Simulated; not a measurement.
**Free carriers and the phonons of AlAs (F-43m)**

Aim: how far do free carriers move the optical modes of AlAs (F-43m)?

Calculated with an electronic-structure code; DFT LDA, scalar-relativistic, plane waves, PAW; PAW set soft_1.

## 1. Set-up

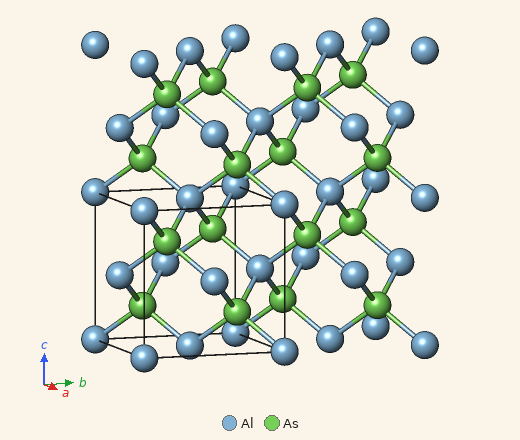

The cell as given, slightly off an axis (aluminium light blue, arsenic green). 1×2×2 cells are drawn. This picture shows the conventional cell, with its axes. Bonds to atoms that aren't drawn are left out. Some periodic images of atoms are drawn too.

## 2. Relaxation

The cell and atoms are relaxed, since residual forces and stress would shift the frequencies.

File input.yaml:

```yaml
crystal:
  lattice:
    - [0.0, 2.8304, 2.8304]
    - [2.8304, 0.0, 2.8304]
    - [2.8304, 2.8304, 0.0]
  atoms:
    - { symbol: Al, position: [0.0, 0.0, 0.0] }
    - { symbol: As, position: [0.75, 0.75, 0.75] }
kpoints:
  mp_grid: { grid: [8, 8, 8] }
hamiltonian:
  xc: lda
  pseudopotentials: { kind: paw, paw: { folder: soft_1 }, xc_functional: pbe }
scf:
  occupations: { method: gaussian, width: 0.02 }
output:
  forces: true
  stress: true
  eigenvalues: true
  write_density: true
  write_potential: true
  elf: true
  volumetric_format: npy
relax:
  adjacent_minimum: "off"
  f_tol: 0.005
  max_steps: 80
  cell: { stress_tol: 0.05 }
```

Command:

```console
$ dft run input.yaml --threads 8 --pin off --max-ram 16384MiB --backend cpu --events-out ev --progress --plain --runs-dir out
```

Numbers of over 12 decimals in the logs are rounded to 6 here.

Log:

```text
Engine: dft, aarch64-unknown-linux-gnu
Pseudopotentials: kind: paw
Pseudopotential: Al, paw, valence charge 3, recommended cutoff 420 eV (normal), soft_1/Al.paw
Pseudopotential: As, paw, valence charge 15, recommended cutoff 420 eV (normal), soft_1/As.paw
Functional definition: SPW92
  exchange = slater_x
  correlation = pw_c
Crystal: 2 atoms, lattice volume = 45.350 Å³
Basis set: ecut = 420 eV, 893 PW (Γ)
Bands: 13, of which v1, the nominal top of the filled ones, is band 9 counted from 1 (8 counted from 0)
Symmetry: 24 space group operations
Space group: F-43m (ITA 216), of the structure as read, at distance tolerance 3.6e-5 Å
k-points: 29 of 512 (time reversal used)
Non-local potential: Al, projectors of the file, l = 0: 2, l = 1: 2, l = 2: 1
Non-local potential: As, projectors of the file, l = 0: 2, l = 1: 2, l = 2: 3, l = 3: 1
PAW form: soft (Blöchl's): semilocal exchange-correlation on the pseudo side does not see the compensation charge
PAW frozen core: Al, regenerated for the run's functional, and the local potential with it (the file was generated under x = pbe(κ = 0.804, μ = 0.219515), c = pbe(β = 0.066725))
PAW frozen core: As, regenerated for the run's functional, and the local potential with it (the file was generated under x = pbe(κ = 0.804, μ = 0.219515), c = pbe(β = 0.066725))
PAW one-centre angular grid: Al, 110 points (default); XC on 64 Gauss nodes
PAW one-centre angular grid: As, 590 points (default); XC on 64 Gauss nodes
Initial density: superposition of atomic densities (chi_scale 0.1, normalization cell, long waves kept (reshape's long-wave potential 0.00 eV rms))
Initial wavefunctions: pseudopotential atomic-orbital guess
Functional: x = slater, c = lda
SCF iter   1: F=—  HF=-5287.747978 eV  |F-HF|=—  |Δ(HF+E_count)|=         —  Δρ=3.72e-2  dr2=7.57e-1  ethr=3.10e-3  ⟨swp⟩=5.8  Hψ=2323  notcnv=0
preconditioner: auto → none  [insulator: Δε(μ)=1.907 eV  Ē_g=10.126 eV  σ=0.020 eV  W_gap=1.00  n_scr=14 (ndim 8)  ℏωp=15.6 eV  f_vac=0.000  D(μ)=0.00/eV (n_scr^D=0)  ε∞_Penn≈3.4]
SCF iter   2: F=—  HF=-5287.519507 eV  |F-HF|=—  |Δ(HF+E_count)|=   2.28e-1  Δρ=1.57e-2  dr2=8.33e-2  ethr=3.10e-3  ⟨swp⟩=2.1  Hψ=759  notcnv=0
SCF iter   3: F=—  HF=-5287.494717 eV  |F-HF|=—  |Δ(HF+E_count)|=   2.48e-2  Δρ=4.28e-3  dr2=8.68e-3  ethr=4.63e-4  ⟨swp⟩=2.7  Hψ=737  notcnv=0
SCF iter   4: F=—  HF=-5287.491156 eV  |F-HF|=—  |Δ(HF+E_count)|=   3.56e-3  Δρ=8.94e-4  dr2=2.05e-4  ethr=4.82e-5  ⟨swp⟩=2.1  Hψ=751  notcnv=0
SCF iter   5: F=—  HF=-5287.491113 eV  |F-HF|=—  |Δ(HF+E_count)|=   4.39e-5  Δρ=1.74e-4  dr2=5.22e-6  ethr=1.14e-6  ⟨swp⟩=2.5  Hψ=525  notcnv=0
SCF iter   6: F=—  HF=-5287.491113 eV  |F-HF|=—  |Δ(HF+E_count)|=   4.82e-7  Δρ=2.08e-5  dr2=6.99e-8  ethr=5.56e-10  ⟨swp⟩=6.5  Hψ=2212  notcnv=0
SCF iter   7: F=-5287.491113 eV  HF=-5287.491113 eV  |F-HF|=4.98e-10  |Δ(HF+E_count)|=   2.14e-8  Δρ=9.28e-7  dr2=2.87e-10  ethr=3.89e-10  ⟨swp⟩=8.3  Hψ=2600  notcnv=0
SCF 1 converged in 7 iterations: F = -5287.491113 eV  dr2 = 2.87e-10
  greatest PAW one-centre occupation: 0.999 electrons in one spin orbital (limit 2), on the As atom at site 1 (counted from 0), in its partial waves of l = 2
relax step   1: F+E_penalty+E_count = -5287.49111308 eV  Δ(F+E_penalty+E_count) = +0.000e0 eV  max|allowed force component| = 9.570e-17 eV/Å  Δτ_max = 0.0000 Å  P = -1.235 GPa  Ω = 45.350 Å³  (7 SCF iters, dr2 threshold 1.00e-7 eV, accepted)
Crystal: 2 atoms, lattice volume = 44.688 Å³
Initial density: handed on by an earlier stage of this run
Initial wavefunctions: those handed on with the density
iter 1 solved again at ethr=2.16e-6 eV; its pass at ethr=3.10e-3 eV (dr2=3.89e-4 eV) is discarded
SCF iter   1: F=—  HF=-5287.494263 eV  |F-HF|=—  |Δ(HF+E_count)|=         —  Δρ=7.22e-4  dr2=3.60e-4  ethr=2.16e-6  ⟨swp⟩=2.0  Hψ=2613  notcnv=0
preconditioner: auto → none  [insulator: Δε(μ)=1.339 eV  Ē_g=9.945 eV  σ=0.020 eV  W_gap=1.00  n_scr=14 (ndim 8)  ℏωp=15.7 eV  f_vac=0.001  D(μ)=0.00/eV (n_scr^D=0)  ε∞_Penn≈3.5]
SCF iter   2: F=—  HF=-5287.494134 eV  |F-HF|=—  |Δ(HF+E_count)|=   1.29e-4  Δρ=2.80e-4  dr2=3.77e-5  ethr=2.00e-6  ⟨swp⟩=2.2  Hψ=466  notcnv=0
SCF iter   3: F=—  HF=-5287.494120 eV  |F-HF|=—  |Δ(HF+E_count)|=   1.47e-5  Δρ=6.77e-5  dr2=3.29e-6  ethr=2.10e-7  ⟨swp⟩=2.4  Hψ=633  notcnv=0
SCF iter   4: F=-5287.494118 eV  HF=-5287.494118 eV  |F-HF|=3.56e-8  |Δ(HF+E_count)|=   1.78e-6  Δρ=2.07e-5  dr2=1.17e-7  ethr=1.11e-9  ⟨swp⟩=7.0  Hψ=2385  notcnv=0
SCF 2 converged in 4 iterations: F = -5287.494118 eV  dr2 = 1.17e-7
relax step   2: F+E_penalty+E_count = -5287.49411789 eV  Δ(F+E_penalty+E_count) = -3.005e-3 eV  max|allowed force component| = 3.310e-17 eV/Å  Δτ_max = 0.0000 Å  P = -0.166 GPa  Ω = 44.688 Å³  energy of the carried Pulay correction = +8.259e-5 eV  (4 SCF iters, dr2 threshold 2.00e-7 eV, accepted)
Crystal: 2 atoms, lattice volume = 44.587 Å³
iter 1 solved again at ethr=5.23e-8 eV; its pass at ethr=3.10e-3 eV (dr2=9.42e-6 eV) is discarded
SCF iter   1: F=—  HF=-5287.494185 eV  |F-HF|=—  |Δ(HF+E_count)|=         —  Δρ=1.16e-4  dr2=8.81e-6  ethr=5.23e-8  ⟨swp⟩=2.1  Hψ=2532  notcnv=0
preconditioner: auto → none  [insulator: Δε(μ)=1.325 eV  Ē_g=9.953 eV  σ=0.020 eV  W_gap=1.00  n_scr=14 (ndim 8)  ℏωp=15.7 eV  f_vac=0.001  D(μ)=0.00/eV (n_scr^D=0)  ε∞_Penn≈3.5]
SCF iter   2: F=—  HF=-5287.494182 eV  |F-HF|=—  |Δ(HF+E_count)|=   3.00e-6  Δρ=4.91e-5  dr2=1.06e-6  ethr=4.90e-8  ⟨swp⟩=2.5  Hψ=478  notcnv=0
SCF iter   3: F=—  HF=-5287.494182 eV  |F-HF|=—  |Δ(HF+E_count)|=   3.78e-7  Δρ=1.20e-5  dr2=1.03e-7  ethr=5.90e-9  ⟨swp⟩=2.3  Hψ=623  notcnv=0
SCF iter   4: F=-5287.494182 eV  HF=-5287.494182 eV  |F-HF|=5.53e-10  |Δ(HF+E_count)|=   5.57e-8  Δρ=3.52e-6  dr2=3.12e-9  ethr=3.82e-10  ⟨swp⟩=7.7  Hψ=2109  notcnv=0
SCF 3 converged in 4 iterations: F = -5287.494182 eV  dr2 = 3.12e-9
relax step   3: F+E_penalty+E_count = -5287.49418157 eV  Δ(F+E_penalty+E_count) = -6.368e-5 eV  max|allowed force component| = 3.900e-17 eV/Å  Δτ_max = 0.0000 Å  P = +0.005 GPa  Ω = 44.587 Å³  energy of the carried Pulay correction = +9.530e-5 eV  (4 SCF iters, dr2 threshold 6.88e-8 eV, accepted)
Initial wavefunctions: pseudopotential atomic-orbital guess (no wavefunctions were taken with the density)
iter 1 solved again at ethr=1.41e-7 eV; its pass at ethr=3.10e-3 eV (dr2=2.54e-5 eV) is discarded
SCF iter   1: F=—  HF=-5287.494093 eV  |F-HF|=—  |Δ(HF+E_count)|=         —  Δρ=1.09e-5  dr2=1.49e-8  ethr=1.41e-7  ⟨swp⟩=2.9  Hψ=3340  notcnv=0
preconditioner: auto → none  [insulator: Δε(μ)=1.324 eV  Ē_g=9.952 eV  σ=0.020 eV  W_gap=1.00  n_scr=14 (ndim 8)  ℏωp=15.7 eV  f_vac=0.001  D(μ)=0.00/eV (n_scr^D=0)  ε∞_Penn≈3.5]
SCF iter   2: F=—  HF=-5287.494093 eV  |F-HF|=—  |Δ(HF+E_count)|=   4.37e-9  Δρ=5.80e-6  dr2=5.09e-9  ethr=8.30e-11  ⟨swp⟩=2.2  Hψ=633  notcnv=0
SCF iter   3: F=—  HF=-5287.494093 eV  |F-HF|=—  |Δ(HF+E_count)|=   1.41e-9  Δρ=1.49e-6  dr2=5.74e-10  ethr=2.83e-11  ⟨swp⟩=2.0  Hψ=492  notcnv=0
SCF iter   4: F=-5287.494093 eV  HF=-5287.494093 eV  |F-HF|=1.46e-11  |Δ(HF+E_count)|=  9.91e-11  Δρ=3.94e-7  dr2=1.43e-11  ethr=1.00e-12  ⟨swp⟩=4.2  Hψ=1775  notcnv=0
SCF 4 converged in 4 iterations: F = -5287.494093 eV  dr2 = 1.43e-11
relax step   4: F+E_penalty+E_count = -5287.49409272 eV  Δ(F+E_penalty+E_count) = +8.886e-5 eV  max|allowed force component| = 4.886e-17 eV/Å  Δτ_max = 0.0000 Å  P = +0.002 GPa  Ω = 44.587 Å³  stress off target by 1.91e-3 GPa  SCF on the basis re-selected at this cell (its energy is not comparable with the rows above)  (4 SCF iters)
basis re-selected at this cell: Δ(F+E_penalty+E_count) = +8.886e-5 eV, ΔP = -0.003 GPa vs the last step (what re-selecting the basis moved, of the pressure what is left beyond the Pulay correction that the steps carried, after the strain that the cell walked since its last selection, with what the two solves' SCF thresholds leave and, on support functions, any second-order correction that the steps lacked; it is no m [...]
SCF converged after 4 iterations
Free energy (F): -5287.494093 eV
Harris-Foulkes:  -5287.494093 eV  (|F-HF|=1.46e-11)
Internal energy: -5287.494093 eV  (E = F + TS)
E sigma→0 (E₀):  -5287.494093 eV
Fermi energy:    6.707099 eV
--- Per-component energies (eV) ---
  E_band       = -274.265820
  E_kinetic    = 121.813557
  E_local      = -2373.729172  (includes V_loc(G=0)·N_el)
  E_nonlocal   = -378.880893
  E_hartree    = 1291.380278
  E_xc         = -107.992280
  E_vxc        = -103.983246  (∫ρ·V_xc dr)
  E_paw        = -2377.620210  (= ΣΔE_a)
  E_vpaw       = -122.246685  (= ΣTr[D̂ρ^β])
  E_aug_tail   = -0.000017  (compensation charges beyond the density's cutoff)
  E_ewald      = -1464.596301
  E_core_change = 2.130946  (= ΣΔE_core)
  E_smearing   = -0.000000  (= −TS)
  E_closure    = 0.000000  (closes the sum)
  Σ components = -5287.494093   (vs F -5287.494093, Δ=0.00e0)
--- Forces (eV/Å), atoms counted from 1 ---
  atom   1  Al    -0.00000000     0.00000000     0.00000000
  atom   2  As     0.00000000     0.00000000    -0.00000000
  max |Σ_I F_I| component: 9.66e-17 eV/Å
--- Stress (GPa, compression-positive) ---
        0.001913       0.000000       0.000000
        0.000000       0.001913       0.000000
        0.000000       0.000000       0.001913
  P = ⅓ Tr σ = 0.0019 GPa (0.019 kbar)
--- Band table (eV; the first three rows and the last of 29) ---
  k-point 0: bands = [... 5 lower, -5.9580, 6.0452, 6.0452, 6.0452, 8.0291, 10.3419, 10.3419, 10.3419]
  k-point 1: bands = [... 5 lower, -5.8029, 4.5865, 5.8826, 5.8826, 8.7979, 10.6260, 10.6260, 10.7304]
  k-point 2: bands = [... 5 lower, -5.3724, 2.6026, 5.5623, 5.5623, 8.6131, 10.9623, 10.9623, 12.4703]
  k-point 28: bands = [... 5 lower, -3.9273, 0.9120, 2.7924, 3.1611, 10.3065, 11.7059, 11.7313, 12.0531]
--- Relaxed structure (3 steps of the walk, 3 accepted, 1 SCFs on fresh bases) ---
  F+E_penalty+E_count = -5287.49409272 eV   max|allowed force component| = 4.886e-17 eV/Å   (the final SCF, on the basis selected at the relaxed cell)
  cell:  # Å, volume = 44.5866 Å³
    - [0, 2.814437, 2.814437]
    - [2.814437, 0, 2.814437]
    - [2.814437, 2.814437, 0]
  atoms:
    - { symbol: Al, position: [0, 0, 0] }
    - { symbol: As, position: [0.750000, 0.750000, 0.750000] }
```

Wall time 1.3 s (8 threads of Arm Neoverse V2, shared host); peak memory 0.35 GiB; 7.2 s of CPU time.

The steps of the relaxation:

```csv
step,energy less that of the first step (eV),largest force component (eV/Å),pressure (GPa),volume (Å³)
1,0.0000,0.0000,-1.23,45.35
2,-0.0030,0.0000,-0.17,44.69
3,-0.0031,0.0000,0.00,44.59
4*,-0.0030,0.0000,0.00,44.59
```

Relaxation steps marked * repeat the geometry before them on a plane-wave basis chosen anew for their cell, so energy and pressure can jump there.

Forces are held to the 24 operations that the run works with; a distortion that breaks them can't arise in this run.

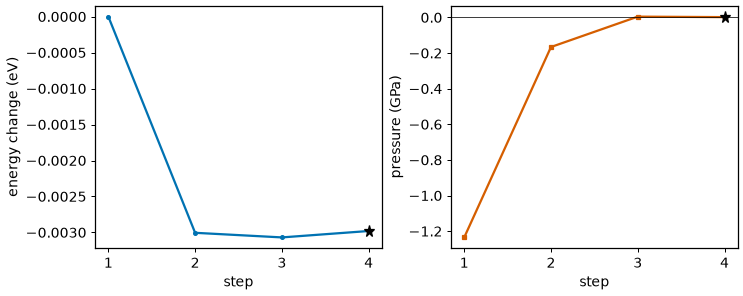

Energy and pressure along the relaxation. Stars mark steps on a basis chosen anew.

```csv
"conventional cell, symmetrised",before,after,change
a (Å),5.661,5.629,-0.6 %
b (Å),5.661,5.629,-0.6 %
c (Å),5.661,5.629,-0.6 %
volume (Å³/atom),22.67,22.29,-1.7 %
```

The relaxed structure:

```cif
data_structure
_symmetry_space_group_name_H-M 'P 1'
_symmetry_Int_Tables_number 1
_cell_length_a 3.9802
_cell_length_b 3.9802
_cell_length_c 3.9802
_cell_angle_alpha 60.000
_cell_angle_beta 60.000
_cell_angle_gamma 60.000
_cell_volume 44.59
loop_
_atom_site_label
_atom_site_type_symbol
_atom_site_fract_x
_atom_site_fract_y
_atom_site_fract_z
_atom_site_occupancy
Al1 Al 0.00000 0.00000 0.00000 1
As2 As 0.75000 0.75000 0.75000 1
```

This step gave:

```yaml
pressure: 0.001913 GPa
gap_on_the_k_mesh: 1.324 eV
volume_per_atom: 22.29 Å³
```

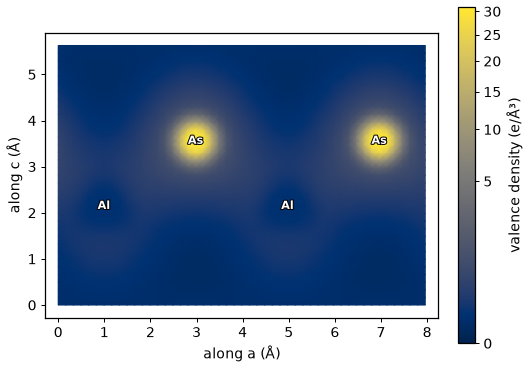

Valence density in the ac plane of a cell with a along [110], b along [-110] and c along [001] of the cube at fractional y = 0.000, with atoms of Al and As within 0.2 Å of it. It is the smooth field of the valence electrons, not physical close to the nuclei. The map starts off the cell's origin, so that atoms lie inside it. The colour scale is stretched toward low values.

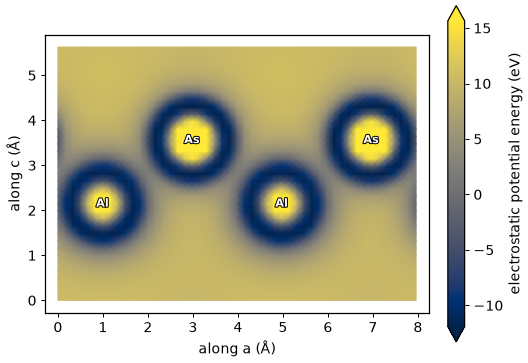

Electrostatic potential energy in the ac plane of a cell with a along [110], b along [-110] and c along [001] of the cube at fractional y = 0.000, with atoms of Al and As within 0.2 Å of it. With pseudopotentials it is smooth inside the atoms' cores, unlike the true potential. The map starts off the cell's origin, so that atoms lie inside it.

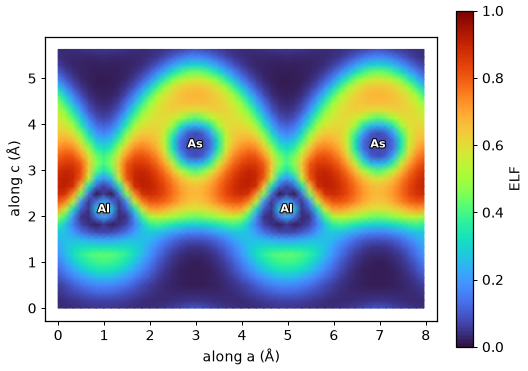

ELF in the ac plane of a cell with a along [110], b along [-110] and c along [001] of the cube at fractional y = 0.000, with atoms of Al and As within 0.2 Å of it. It is the smooth field of the valence electrons, not physical close to the nuclei. The map starts off the cell's origin, so that atoms lie inside it.

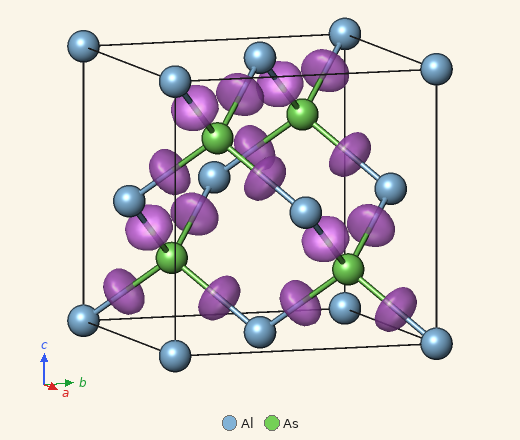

Surface of ELF = 0.83. Bonds to atoms that aren't drawn are left out.

In this step the volume went from 22.67 to 22.29 Å³/atom.

## 3. Tight relaxation

Phonons need small forces and stress, so the relaxation is finished with tight tolerances on 8×8×8 k points.

input.yaml, the sections that differ from step 2:

```yaml
crystal:
  lattice:
    - [0.0, 2.8144367009, 2.8144367009]
    - [2.8144367009, 0.0, 2.8144367009]
    - [2.8144367009, 2.8144367009, 0.0]
  atoms:
    - { symbol: Al, position: [0.0, 0.0, 0.0] }
    - { symbol: As, position: [0.75, 0.75, 0.75] }
scf:
  occupations: { method: fixed }
output:
  forces: true
  stress: true
  eigenvalues: true
relax:
  adjacent_minimum: "off"
  f_tol: 0.001
  max_steps: 60
  cell: { stress_tol: 0.01 }
# kpoints, hamiltonian: as in step 2
```

Log:

```text
[...]
Crystal: 2 atoms, lattice volume = 44.587 Å³
Basis set: ecut = 420 eV, 893 PW (Γ)
Bands: 13, of which v1, the nominal top of the filled ones, is band 9 counted from 1 (8 counted from 0)
Symmetry: 24 space group operations
[...]
k-points: 29 of 512 (time reversal used)
[...]
k-point 28: bands = [... 5 lower, -3.9273, 0.9120, 2.7924, 3.1611, 10.3065, 11.7059, 11.7313, 12.0531]
--- Relaxed structure (1 steps of the walk, 1 accepted, 1 SCFs on fresh bases) ---
[...]
cell:  # Å, volume = 44.5866 Å³
    - [0.0, 2.8144367009, 2.8144367009]
    - [2.8144367009, 0.0, 2.8144367009]
    - [2.8144367009, 2.8144367009, 0.0]
  atoms:
    - { symbol: Al, position: [0.0, 0.0, 0.0] }
    - { symbol: As, position: [0.75, 0.75, 0.75] }
[key lines of the parts left out:]
SCF converged after 5 iterations
Free energy (F): -5287.494093 eV
Fermi energy:    6.045210 eV
P = ⅓ Tr σ = 0.0019 GPa (0.019 kbar)
```

Wall time 0.72 s (8 threads); peak memory 0.34 GiB; 3.8 s of CPU time.

Little changed from the start: no atom moved by 0.005 Å and no cell edge by 0.1 %.

This step gave:

```
pressure : 0.001916 GPa
```

The forces vanish by symmetry and the pressure is 0.002 GPa, within the tolerances set. The cell now holds 22.29 Å³/atom.

## 4. Ground state of a member: no carriers

The cell of the neutral crystal is kept with no carriers. The bands are sampled on 36×36×36 points with Fermi-Dirac filling of 0.03 eV.

input.yaml, the sections that differ from step 3:

```yaml
kpoints:
  mp_grid: { grid: [36, 36, 36] }
scf:
  occupations: { method: fermi_dirac, width: 0.03 }
# crystal, hamiltonian, output: as in step 3
# relax: removed
```

Log:

```text
[...]
Crystal: 2 atoms, lattice volume = 44.587 Å³
Basis set: ecut = 420 eV, 893 PW (Γ)
Bands: 13, of which v1, the nominal top of the filled ones, is band 9 counted from 1 (8 counted from 0)
Symmetry: 24 space group operations
[...]
k-points: 1240 of 46656 (time reversal used)
[...]
SCF iter   1: F=—  HF=-5287.760080 eV  |F-HF|=—  |Δ(HF+E_count)|=         —  Δρ=3.79e-2  dr2=7.68e-1  ethr=3.10e-3  ⟨swp⟩=6.0  Hψ=101246  notcnv=0
[...]
SCF iter   7: F=-5287.495944 eV  HF=-5287.495944 eV  |F-HF|=3.71e-10  |Δ(HF+E_count)|=   1.71e-8  Δρ=7.84e-7  dr2=1.88e-10  ethr=3.96e-10  ⟨swp⟩=5.0  Hψ=75133  notcnv=0
SCF 1 converged in 7 iterations: F = -5287.495944 eV  dr2 = 1.88e-10
[...]
SCF converged after 7 iterations
Free energy (F): -5287.495944 eV
[...]
Internal energy: -5287.495944 eV  (E = F + TS)
E sigma→0 (E₀):  -5287.495944 eV
Fermi energy:    6.728831 eV
[...]
--- Stress (GPa, compression-positive) ---
        0.004702      -0.000000      -0.000000
       -0.000000       0.004702       0.000000
       -0.000000       0.000000       0.004702
  P = ⅓ Tr σ = 0.0047 GPa (0.047 kbar)
--- Band table (eV; the first three rows and the last of 1240) ---
  k-point 0: bands = [... 5 lower, -5.9591, 6.0439, 6.0439, 6.0439, 8.0283, 10.3417, 10.3417, 10.3417]
  k-point 1: bands = [... 5 lower, -5.9514, 5.9268, 6.0349, 6.0349, 8.1215, 10.3470, 10.3581, 10.3581]
  k-point 2: bands = [... 5 lower, -5.9281, 5.6308, 6.0085, 6.0085, 8.3385, 10.3730, 10.4058, 10.4058]
  k-point 1239: bands = [... 5 lower, -3.9289, 0.9115, 2.7916, 3.1604, 10.3060, 11.7052, 11.7311, 12.0527]
```

Elapsed: 7.5 s, on 8 threads; peak memory 1.1 GiB; 57 s of CPU time.

The forces vanish by symmetry.

(Part 1 of 2 ends here.)

[Logs are printed without paths, hosts, clocks, repeated set-up lines and the standing remarks that a program may print on its own settings, such as how far it seeks lower states.]

[Hosts, paths, dates, database ids (printed as entryN), source tags and the programs' standing remarks are cut or masked in the printed files.]
